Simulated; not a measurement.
# CH6AlFOSi: one molecule under many settings

How do the results and run time of CH6AlFOSi respond when the settings are drawn wide?

The runs use an electronic-structure code, Gaussian basis; the settings change from run to run.

## Step 1: The molecule

The geometry comes from an earlier relaxation with PBE0-D4 in a triple-zeta def2 set; it is a stationary point, not always the lowest conformer.

SMILES `[CH3][AlH][SiH](O)F`, 11 atoms, charge 0, spin multiplicity 1.

Atoms are counted from 1 here; the program's logs count them from 0.

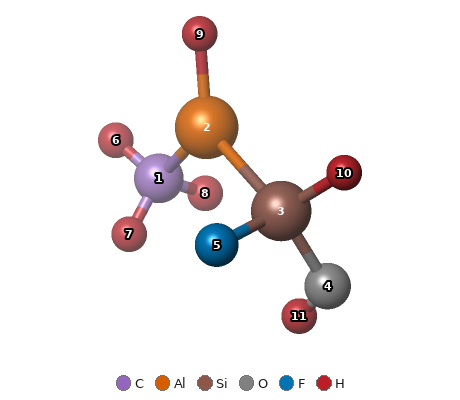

The geometry (carbon purple, aluminium orange, silicon brown, oxygen grey, fluorine blue, hydrogen red); atoms are numbered from 1 in the order of the file.

## Step 2: RPBE/x2c-TZVPPall

Options: atoms shaken by 0.03 Å, density fitting with cc-pVTZ-jkfit.

Input file in.yaml:

```yaml
crystal:
  periodic: [false, false, false]
  atoms:
    - {symbol: C, position_ang: [-1.451018, 0.705785, -1.218581]}
    - {symbol: Al, position_ang: [0.286468, -0.284916, -1.158376]}
    - {symbol: Si, position_ang: [1.318003, -0.475559, 1.094622]}
    - {symbol: O, position_ang: [0.288719, -0.594278, 2.365673]}
    - {symbol: F, position_ang: [2.269617, 0.752770, 1.309552]}
    - {symbol: H, position_ang: [-1.653697, 0.901148, -2.254237]}
    - {symbol: H, position_ang: [-1.411299, 1.535123, -0.650076]}
    - {symbol: H, position_ang: [-2.224171, -0.010060, -0.783379]}
    - {symbol: H, position_ang: [0.945403, -1.000694, -2.399997]}
    - {symbol: H, position_ang: [2.266356, -1.648233, 1.348394]}
    - {symbol: H, position_ang: [-0.475466, -0.039447, 2.418680]}
basis:
  gaussian: {orbitals: x2c-TZVPPall, fitting: {mean_field: cc-pVTZ-jkfit}}
hamiltonian: {xc: {name: RPBE}}
output: {forces: true}
```

Command:

```
$ dft run in.yaml --threads 4 --pin off --events-out ev --progress --plain --max-ram 10444MiB
```

What it wrote:

```text
Functional definition: RPBE
  name "RPBE"
  cite "Hammer, Hansen & Nørskov, Phys. Rev. B 59, 7413 (1999) doi:10.1103/PhysRevB.59.7413"
  cite "Perdew, Burke & Ernzerhof, Phys. Rev. Lett. 77, 3865 (1996) doi:10.1103/PhysRevLett.77.3865"
  parameter kappa = 0.804
  parameter beta = 0.06672455060314922
  exchange = rpbe_x(kappa = kappa, mu = beta*pi^2/3)
  correlation = pbe_c(beta = beta)
659 factors; integrals over basis functions are off by at most 9.9e-1 eV
mean field evaluation 1: about -20393.0440 eV, gradient 9.4e1 eV
mean field evaluation 2: about -20293.2842 eV, gradient 2.0e2 eV
mean field evaluation 4: about -20409.2482 eV, gradient 1.8e1 eV
mean field evaluation 8: about -20409.8745 eV, gradient 1.8e-1 eV
mean field evaluation 16: about -20409.8739 eV, gradient 5.2e-5 eV
mean field -20409.87392887 eV, -750.0490325766 hartree, gradient 5.2e-5 eV, S^2 0.000000; 0 other end points of the search recorded, 0 dependent functions left out
the calculation of the forces begins
reference -20409.87397920 eV, -750.0490344261 hartree; 28, 28 occupied and 233, 233 virtual orbitals, 659 factors
Total energy: -20409.87397920 eV, -750.0490344261 hartree
Relativity: scalar
Atom 0 at    -1.451018     0.705785    -1.218581 Å, force     0.091024    -4.291568    -1.115408 eV/Å
Atom 1 at     0.286468    -0.284916    -1.158376 Å, force    -0.396509     0.184984     0.476823 eV/Å
Atom 2 at     1.318003    -0.475559     1.094622 Å, force     0.021927    -2.299127    -0.600325 eV/Å
Atom 3 at     0.288719    -0.594278     2.365673 Å, force     0.098582    -0.731170     0.673421 eV/Å
Atom 4 at     2.269617     0.752770     1.309552 Å, force     1.398773     2.181893     0.230275 eV/Å
Atom 5 at    -1.653697     0.901148    -2.254237 Å, force    -0.560936     0.331157    -0.698514 eV/Å
Atom 6 at    -1.411299     1.535123    -0.650076 Å, force    -0.031813     3.221786     2.032381 eV/Å
Atom 7 at    -2.224171    -0.010060    -0.783379 Å, force     0.555383     0.721122    -0.512831 eV/Å
Atom 8 at     0.945403    -1.000694    -2.399997 Å, force     0.092773    -0.106287    -0.325614 eV/Å
Atom 9 at     2.266356    -1.648233     1.348394 Å, force    -0.384477     0.131077    -0.171492 eV/Å
Atom 10 at    -0.475466    -0.039447     2.418680 Å, force    -0.884728     0.656134     0.011283 eV/Å
Dipole moment:    -0.483138     0.152941    -0.260216 e Å
```

Wall time 1.8 s (4 threads of Arm Neoverse V2, shared host); peak memory 0.34 GiB.

Largest force 4.435 eV/Å, dipole 2.74 D.

## Step 3: wB97M-V/pcseg-2

Set apart from the defaults: unrestricted orbitals, density fitting with def2-universal-jkfit, a grid of angular degree 23, finite nuclei.

Input file in.yaml:

```yaml
crystal:
  periodic: [false, false, false]
  atoms:
    - {symbol: C, position_ang: [-1.432329, 0.658058, -1.232711]}
    - {symbol: Al, position_ang: [0.273368, -0.290531, -1.106514]}
    - {symbol: Si, position_ang: [1.353840, -0.504879, 1.118154]}
    - {symbol: O, position_ang: [0.269923, -0.634716, 2.352328]}
    - {symbol: F, position_ang: [2.240308, 0.828307, 1.328544]}
    - {symbol: H, position_ang: [-1.700844, 0.912290, -2.260688]}
    - {symbol: H, position_ang: [-1.435432, 1.578775, -0.641038]}
    - {symbol: H, position_ang: [-2.236747, 0.028635, -0.832458]}
    - {symbol: H, position_ang: [0.943175, -0.939097, -2.396818]}
    - {symbol: H, position_ang: [2.275557, -1.648538, 1.344647]}
    - {symbol: H, position_ang: [-0.485419, -0.045302, 2.347153]}
basis:
  gaussian: {orbitals: pcseg-2, fitting: {mean_field: def2-universal-jkfit}, final_grid: {core_spheres: 8, valence_spheres: 7, degree: 23}, nuclear_model: gaussian}
magnetization: {spin_polarized: true, initial_magnetization: 0}
hamiltonian: {xc: {name: wB97M-V}}
```

The command is unchanged.

What it wrote:

```text
Functional definition: wB97M-V
  name "wB97M-V"
  cite "Mardirossian & Head-Gordon, J. Chem. Phys. 144, 214110 (2016) doi:10.1063/1.4952647"
  cite "Becke, J. Chem. Phys. 107, 8554 (1997) doi:10.1063/1.475007"
  cite "Vydrov & Van Voorhis, J. Chem. Phys. 133, 244103 (2010) doi:10.1063/1.3521275"
  # Of w^i u^j: cxij and so on, Table III.
  parameter omega = 0.3/bohr
  parameter cx = 0.15
  parameter cx01 = 1.007
  parameter cx10 = 0.259
  parameter css00 = 0.443
  parameter css04 = -1.437
  parameter css10 = -4.535
  parameter css20 = -3.390
  parameter css43 = 4.278
  parameter cos00 = 1.000
  parameter cos10 = 1.358
  parameter cos20 = 2.924
  parameter cos21 = -8.812
  parameter cos60 = -1.390
  parameter cos61 = 9.142
  parameter b = 6.0
  parameter c = 0.01
  gx(w, u) = 1 - cx + cx01*u + cx10*w
  gss(w, u) = css00 + css04*u^4 + css10*w + css20*w^2 + css43*w^4*u^3
  gos(w, u) = cos00 + cos10*w + (cos20 + cos21*u)*w^2 + (cos60 + cos61*u)*w^6
  exchange = spin_sum(e_x_unif_sr(omega)*gx(b97_w, b97_u_x)) + cx*exact_x_sr(omega) + exact_x_lr(omega)
  correlation = spin_sum(e_c_pw_mod_same_spin*gss(b97_w, b97_u_same))
      + integral(e_c_pw_mod_opposite_spin*gos(b97_w_opposite, b97_u_opposite)) + vv10(b, c)
593 factors; integrals over basis functions are off by at most 1.3e0 eV
593 factors; integrals over basis functions are off by at most 1.9e-6 eV
mean field evaluation 1: about -20367.3081 eV, gradient 4.9e1 eV
mean field evaluation 2: about -20366.9661 eV, gradient 5.2e1 eV
mean field evaluation 4: about -20376.0386 eV, gradient 1.9e0 eV
mean field evaluation 8: about -20376.0614 eV, gradient 1.9e-1 eV
mean field evaluation 16: about -20376.0615 eV, gradient 8.1e-5 eV
mean field -20376.06154516 eV, -748.8064503942 hartree, gradient 8.1e-5 eV, S^2 0.000000; 0 other end points of the search recorded, 0 dependent functions left out
reference -20376.06161257 eV, -748.8064528713 hartree; 28, 28 occupied and 214, 214 virtual orbitals, 593 factors
Total energy: -20376.06161257 eV, -748.8064528713 hartree
```

It took 6 s on 4 threads of Arm Neoverse V2, shared host; peak memory 0.8 GiB.

⟨S²⟩ 0.000.

## Step 4: PBE0/6-31G*

Set apart from the defaults: atoms shaken by 0.15 Å, a point charge of 0.50 e beside it, D3(BJ) with three-body dispersion, high accuracy, the search for lower states set to light.

Input file in.yaml:

```yaml
crystal:
  periodic: [false, false, false]
  atoms:
    - {symbol: C, position_ang: [-1.427030, 0.554116, -1.318568]}
    - {symbol: Al, position_ang: [0.303282, -0.161811, -1.195250]}
    - {symbol: Si, position_ang: [1.433025, -0.390630, 1.201652]}
    - {symbol: O, position_ang: [0.333875, -0.478810, 2.308569]}
    - {symbol: F, position_ang: [2.442711, 0.769140, 1.297053]}
    - {symbol: H, position_ang: [-1.671514, 0.938837, -2.309037]}
    - {symbol: H, position_ang: [-1.419010, 1.528697, -0.806735]}
    - {symbol: H, position_ang: [-2.041407, 0.206100, -0.943194]}
    - {symbol: H, position_ang: [1.189745, -1.151120, -2.501801]}
    - {symbol: H, position_ang: [2.361504, -1.598813, 1.168807]}
    - {symbol: H, position_ang: [-0.489646, -0.307046, 1.988012]}
basis:
  gaussian: {orbitals: "6-31G*", point_charges: [{charge: 0.50, position_ang: [5.484, 0.357, 0.545]}]}
hamiltonian: {xc: {name: PBE0}, dispersion: d3bjatm}
accuracy: high
scf: {lower_state_search: light}
output: {forces: true}
```

The command is unchanged.

What it wrote:

```text
Functional definition: PBE0
  name "PBE0"
  cite "Adamo & Barone, J. Chem. Phys. 110, 6158 (1999) doi:10.1063/1.478522"
  cite "Perdew, Burke & Ernzerhof, Phys. Rev. Lett. 77, 3865 (1996) doi:10.1103/PhysRevLett.77.3865"
  parent pbe
  parameter a = 0.25
  parameter kappa = 0.804
  parameter beta = 0.06672455060314922
  exchange = (1 - a)*pbe_x(kappa = kappa, mu = beta*pi^2/3) + a*exact_x
  correlation = pbe_c(beta = beta)
2101 factors; integrals over basis functions are off by at most 7.1e-9 eV
mean field evaluation 1: about -20348.1614 eV, gradient 7.2e1 eV
mean field evaluation 2: about -20340.2659 eV, gradient 9.4e1 eV
mean field evaluation 4: about -20357.9234 eV, gradient 4.2e0 eV
mean field evaluation 8: about -20358.1486 eV, gradient 1.5e-1 eV
mean field evaluation 16: about -20358.1487 eV, gradient 3.0e-5 eV
mean field -20358.14865898 eV, -748.1481639688 hartree, gradient 7.1e-8 eV, S^2 0.000000; 0 other end points of the search recorded, 0 dependent functions left out
the calculation of the forces begins
reference -20358.14866259 eV, -748.1481641016 hartree; 28, 28 occupied and 67, 67 virtual orbitals, 2101 factors
Total energy: -20358.33585840 eV, -748.1550434205 hartree
Atom 0 at    -1.427030     0.554116    -1.318568 Å, force    18.310275    13.133958   -11.623454 eV/Å
Atom 1 at     0.303282    -0.161811    -1.195250 Å, force     2.284537    -2.180886     0.025121 eV/Å
Atom 2 at     1.433025    -0.390630     1.201652 Å, force     0.244380    -2.786473    -5.070408 eV/Å
Atom 3 at     0.333875    -0.478810     2.308569 Å, force     1.608615    -0.933461     3.949303 eV/Å
Atom 4 at     2.442711     0.769140     1.297053 Å, force     2.299637     2.797184     0.814980 eV/Å
Atom 5 at    -1.671514     0.938837    -2.309037 Å, force    -0.335655    -0.681349    -0.395898 eV/Å
Atom 6 at    -1.419010     1.528697    -0.806735 Å, force     0.537137     0.136664     0.351810 eV/Å
Atom 7 at    -2.041407     0.206100    -0.943194 Å, force   -19.627482   -11.868799    11.316302 eV/Å
Atom 8 at     1.189745    -1.151120    -2.501801 Å, force    -0.914153     1.251304     1.237148 eV/Å
Atom 9 at     2.361504    -1.598813     1.168807 Å, force    -0.385882     0.261623     0.448014 eV/Å
Atom 10 at    -0.489646    -0.307046     1.988012 Å, force    -3.929525     0.869443    -1.086325 eV/Å
Dipole moment:    -0.773568     0.235186    -0.147285 e Å
```

Run time: 3.5 s. Hardware: 4 threads of Arm Neoverse V2, shared host; peak memory 0.4 GiB.

Largest force 25.577 eV/Å, dipole 3.95 D.

## Step 5: B97M-V/6-31G

Options: atoms shaken by 0.08 Å, relativity set to none.

Input file in.yaml:

```yaml
crystal:
  periodic: [false, false, false]
  atoms:
    - {symbol: C, position_ang: [-1.429689, 0.591010, -1.186806]}
    - {symbol: Al, position_ang: [0.182905, -0.254166, -1.037412]}
    - {symbol: Si, position_ang: [1.261276, -0.495815, 1.050202]}
    - {symbol: O, position_ang: [0.260318, -0.776076, 2.308330]}
    - {symbol: F, position_ang: [2.269638, 0.804196, 1.361536]}
    - {symbol: H, position_ang: [-1.822659, 0.871752, -2.275276]}
    - {symbol: H, position_ang: [-1.615430, 1.568000, -0.582554]}
    - {symbol: H, position_ang: [-2.101396, 0.039545, -0.920165]}
    - {symbol: H, position_ang: [0.875550, -1.023852, -2.436420]}
    - {symbol: H, position_ang: [2.284600, -1.675119, 1.363667]}
    - {symbol: H, position_ang: [-0.504334, -0.142376, 2.521765]}
basis:
  gaussian: {orbitals: 6-31G}
hamiltonian: {xc: {name: B97M-V}, pseudopotentials: {relativity: none}}
output: {forces: true}
```

Same command.

What it wrote:

```text
Functional definition: B97M-V
  name "B97M-V"
  cite "Mardirossian & Head-Gordon, J. Chem. Phys. 142, 074111 (2015) doi:10.1063/1.4907719"
  cite "Becke, J. Chem. Phys. 107, 8554 (1997) doi:10.1063/1.475007"
  cite "Vydrov & Van Voorhis, J. Chem. Phys. 133, 244103 (2010) doi:10.1063/1.3521275"
  # Of w^i u^j: cxij and so on, Table III.
  parameter cx00 = 1.000
  parameter cx01 = 1.308
  parameter cx02 = 1.901
  parameter cx10 = 0.416
  parameter cx11 = 3.070
  parameter css00 = 1.000
  parameter css02 = -1.855
  parameter css10 = -5.668
  parameter css32 = -20.497
  parameter css42 = -20.364
  parameter cos00 = 1.000
  parameter cos01 = 1.573
  parameter cos03 = -6.298
  parameter cos10 = 2.535
  parameter cos32 = -6.427
  parameter b = 6.0
  parameter c = 0.01
  gx(w, u) = cx00 + cx01*u + cx02*u^2 + (cx10 + cx11*u)*w
  gss(w, u) = css00 + css02*u^2 + css10*w + (css32*w^3 + css42*w^4)*u^2
  gos(w, u) = cos00 + cos01*u + cos03*u^3 + cos10*w + cos32*w^3*u^2
  exchange = spin_sum(e_x_unif_s*gx(b97_w, b97_u_x))
  correlation = spin_sum(e_c_pw_mod_same_spin*gss(b97_w, b97_u_same))
      + integral(e_c_pw_mod_opposite_spin*gos(b97_w_opposite, b97_u_opposite)) + vv10(b, c)
747 factors; integrals over basis functions are off by at most 2.0e-4 eV
mean field evaluation 1: about -20353.8219 eV, gradient 7.3e1 eV
mean field evaluation 2: about -20306.0048 eV, gradient 1.5e2 eV
mean field evaluation 4: about -20364.6161 eV, gradient 9.8e0 eV
mean field evaluation 8: about -20364.7942 eV, gradient 2.4e-1 eV
mean field evaluation 16: about -20364.7944 eV, gradient 1.9e-5 eV
mean field -20364.79441441 eV, -748.3923909760 hartree, gradient 1.9e-5 eV, S^2 0.000000; 0 other end points of the search recorded, 0 dependent functions left out
the calculation of the forces begins
reference -20364.79448401 eV, -748.3923935339 hartree; 28, 28 occupied and 37, 37 virtual orbitals, 747 factors
Total energy: -20364.79448401 eV, -748.3923935339 hartree
Atom 0 at    -1.429689     0.591010    -1.186806 Å, force     3.904091     9.852520    -4.668294 eV/Å
Atom 1 at     0.182905    -0.254166    -1.037412 Å, force     2.357175    -1.373592    -2.083187 eV/Å
Atom 2 at     1.261276    -0.495815     1.050202 Å, force     3.440309    -1.805360    -0.857623 eV/Å
Atom 3 at     0.260318    -0.776076     2.308330 Å, force    -3.880987     1.284593     2.712231 eV/Å
Atom 4 at     2.269638     0.804196     1.361536 Å, force     0.358015     1.205908     0.056378 eV/Å
Atom 5 at    -1.822659     0.871752    -2.275276 Å, force     1.359861    -0.433091     1.992022 eV/Å
Atom 6 at    -1.615430     1.568000    -0.582554 Å, force     0.641962    -1.524148    -0.941222 eV/Å
Atom 7 at    -2.101396     0.039545    -0.920165 Å, force    -8.298737    -6.937260     3.621488 eV/Å
Atom 8 at     0.875550    -1.023852    -2.436420 Å, force    -0.455738     0.541093     1.095796 eV/Å
Atom 9 at     2.284600    -1.675119     1.363667 Å, force    -0.864100     0.611863    -0.703589 eV/Å
Atom 10 at    -0.504334    -0.142376     2.521765 Å, force     1.438149    -1.422525    -0.224000 eV/Å
Dipole moment:    -0.823748     0.201397    -0.294566 e Å
```

Wall time 3 s (4 threads of Arm Neoverse V2, shared host).

Largest force 11.580 eV/Å, dipole 4.31 D.

## Step 6: r2SCAN50/6-31++G**

Options: finite nuclei, high accuracy.

Input file in.yaml:

```yaml
crystal:
  periodic: [false, false, false]
  atoms:
    - {symbol: C, position_ang: [-1.432329, 0.658058, -1.232711]}
    - {symbol: Al, position_ang: [0.273368, -0.290531, -1.106514]}
    - {symbol: Si, position_ang: [1.353840, -0.504879, 1.118154]}
    - {symbol: O, position_ang: [0.269923, -0.634716, 2.352328]}
    - {symbol: F, position_ang: [2.240308, 0.828307, 1.328544]}
    - {symbol: H, position_ang: [-1.700844, 0.912290, -2.260688]}
    - {symbol: H, position_ang: [-1.435432, 1.578775, -0.641038]}
    - {symbol: H, position_ang: [-2.236747, 0.028635, -0.832458]}
    - {symbol: H, position_ang: [0.943175, -0.939097, -2.396818]}
    - {symbol: H, position_ang: [2.275557, -1.648538, 1.344647]}
    - {symbol: H, position_ang: [-0.485419, -0.045302, 2.347153]}
basis:
  gaussian: {orbitals: "6-31++G**", nuclear_model: gaussian}
hamiltonian: {xc: {name: r2SCAN50}}
accuracy: high
```

Launched as before.

What it wrote:

```text
Functional definition: r2SCAN50
  name "r2SCAN50"
  cite "Bursch, Neugebauer, Ehlert & Grimme, J. Chem. Phys. 156, 134105 (2022) doi:10.1063/5.0086040"
  cite "Furness, Kaplan, Ning, Perdew & Sun, J. Phys. Chem. Lett. 11, 8208 (2020) doi:10.1021/acs.jpclett.0c02405"
  cite "Furness, Kaplan, Ning, Perdew & Sun, J. Phys. Chem. Lett. 11, 9248 (2020) doi:10.1021/acs.jpclett.0c03077"
  parent r2scan
  parameter a = 0.5
  parameter k0 = 0.174
  parameter k1 = 0.065
  parameter a1 = 4.9479
  exchange = (1 - a)*r2scan_x(k0 = k0, k1 = k1, a1 = a1) + a*exact_x
  correlation = r2scan_c
2914 factors; integrals over basis functions are off by at most 7.6e-9 eV
mean field evaluation 1: about -20360.7670 eV, gradient 6.6e1 eV
mean field evaluation 2: about -20360.1650 eV, gradient 6.8e1 eV
mean field evaluation 4: about -20369.1204 eV, gradient 2.5e0 eV
mean field evaluation 8: about -20369.4175 eV, gradient 1.7e-1 eV
mean field evaluation 16: about -20369.4176 eV, gradient 2.3e-5 eV
mean field -20369.41759983 eV, -748.5622899064 hartree, gradient 7.8e-8 eV, S^2 0.000000; 0 other end points of the search recorded, 0 dependent functions left out
reference -20369.41760131 eV, -748.5622899610 hartree; 28, 28 occupied and 111, 111 virtual orbitals, 2914 factors
Total energy: -20369.41760131 eV, -748.5622899610 hartree
```

Run time: 8.5 s. Hardware: 4 threads of Arm Neoverse V2, shared host; peak memory 0.76 GiB.

## Step 7: r2SCANh/def2-mTZVP

Options: D3(BJ) with three-body dispersion.

in.yaml: that of step 6 with these lines changed.

```diff
@@ -15,4 +15,3 @@
 basis:
-  gaussian: {orbitals: "6-31++G**", nuclear_model: gaussian}
-hamiltonian: {xc: {name: r2SCAN50}}
-accuracy: high
+  gaussian: {orbitals: def2-mTZVP}
+hamiltonian: {xc: {name: r2SCANh}, dispersion: d3bjatm}
```

Same command.

What it wrote:

```text
Functional definition: r2SCANh
  name "r2SCANh"
  cite "Bursch, Neugebauer, Ehlert & Grimme, J. Chem. Phys. 156, 134105 (2022) doi:10.1063/5.0086040"
  cite "Furness, Kaplan, Ning, Perdew & Sun, J. Phys. Chem. Lett. 11, 8208 (2020) doi:10.1021/acs.jpclett.0c02405"
  cite "Furness, Kaplan, Ning, Perdew & Sun, J. Phys. Chem. Lett. 11, 9248 (2020) doi:10.1021/acs.jpclett.0c03077"
  parent r2scan
  parameter a = 0.1
  parameter k0 = 0.174
  parameter k1 = 0.065
  parameter a1 = 4.9479
  exchange = (1 - a)*r2scan_x(k0 = k0, k1 = k1, a1 = a1) + a*exact_x
  correlation = r2scan_c
1188 factors; their error is unknown
mean field evaluation 1: about -20361.4239 eV, gradient 8.1e1 eV
mean field evaluation 2: about -20334.2053 eV, gradient 1.4e2 eV
mean field evaluation 4: about -20373.4290 eV, gradient 9.7e0 eV
mean field evaluation 8: about -20373.6071 eV, gradient 2.0e-1 eV
mean field evaluation 16: about -20373.6243 eV, gradient 7.2e-5 eV
mean field -20373.62432801 eV, -748.7168843157 hartree, gradient 3.8e-5 eV, S^2 0.000000; 0 other end points of the search recorded, 0 dependent functions left out
reference -20373.62434120 eV, -748.7168848005 hartree; 28, 28 occupied and 96, 96 virtual orbitals, 1188 factors
Total energy: -20373.68805148 eV, -748.7192261102 hartree
```

It took 1.9 s on 4 threads of Arm Neoverse V2, shared host; peak memory 0.26 GiB.

## Step 8: wB97M-V/6-31G

Set apart from the defaults: a point charge of 0.50 e beside it.

in.yaml: that of step 7 with these lines changed.

```diff
@@ -15,3 +15,3 @@
 basis:
-  gaussian: {orbitals: def2-mTZVP}
-hamiltonian: {xc: {name: r2SCANh}, dispersion: d3bjatm}
+  gaussian: {orbitals: 6-31G, point_charges: [{charge: 0.50, position_ang: [5.412, -0.404, 0.447]}]}
+hamiltonian: {xc: {name: wB97M-V}}
```

Launched as before.

What it wrote:

```text
Functional definition: wB97M-V
  name "wB97M-V"
  cite "Mardirossian & Head-Gordon, J. Chem. Phys. 144, 214110 (2016) doi:10.1063/1.4952647"
  cite "Becke, J. Chem. Phys. 107, 8554 (1997) doi:10.1063/1.475007"
  cite "Vydrov & Van Voorhis, J. Chem. Phys. 133, 244103 (2010) doi:10.1063/1.3521275"
  # Of w^i u^j: cxij and so on, Table III.
  parameter omega = 0.3/bohr
  parameter cx = 0.15
  parameter cx01 = 1.007
  parameter cx10 = 0.259
  parameter css00 = 0.443
  parameter css04 = -1.437
  parameter css10 = -4.535
  parameter css20 = -3.390
  parameter css43 = 4.278
  parameter cos00 = 1.000
  parameter cos10 = 1.358
  parameter cos20 = 2.924
  parameter cos21 = -8.812
  parameter cos60 = -1.390
  parameter cos61 = 9.142
  parameter b = 6.0
  parameter c = 0.01
  gx(w, u) = 1 - cx + cx01*u + cx10*w
  gss(w, u) = css00 + css04*u^4 + css10*w + css20*w^2 + css43*w^4*u^3
  gos(w, u) = cos00 + cos10*w + (cos20 + cos21*u)*w^2 + (cos60 + cos61*u)*w^6
  exchange = spin_sum(e_x_unif_sr(omega)*gx(b97_w, b97_u_x)) + cx*exact_x_sr(omega) + exact_x_lr(omega)
  correlation = spin_sum(e_c_pw_mod_same_spin*gss(b97_w, b97_u_same))
      + integral(e_c_pw_mod_opposite_spin*gos(b97_w_opposite, b97_u_opposite)) + vv10(b, c)
747 factors; integrals over basis functions are off by at most 2.5e-4 eV
325 factors; integrals over basis functions are off by at most 4.3e-6 eV
mean field evaluation 1: about -20361.8037 eV, gradient 5.7e1 eV
mean field evaluation 2: about -20361.9720 eV, gradient 6.0e1 eV
mean field evaluation 4: about -20368.2909 eV, gradient 2.2e0 eV
mean field evaluation 8: about -20368.3999 eV, gradient 1.7e-1 eV
mean field evaluation 16: about -20368.4000 eV, gradient 3.7e-5 eV
mean field -20368.39997426 eV, -748.5248928565 hartree, gradient 3.7e-5 eV, S^2 0.000000; 0 other end points of the search recorded, 0 dependent functions left out
reference -20368.40003092 eV, -748.5248949389 hartree; 28, 28 occupied and 37, 37 virtual orbitals, 747 factors
Total energy: -20368.40003092 eV, -748.5248949389 hartree
```

Wall time 3.9 s (4 threads of Arm Neoverse V2, shared host).

[end of part 1 of 2]
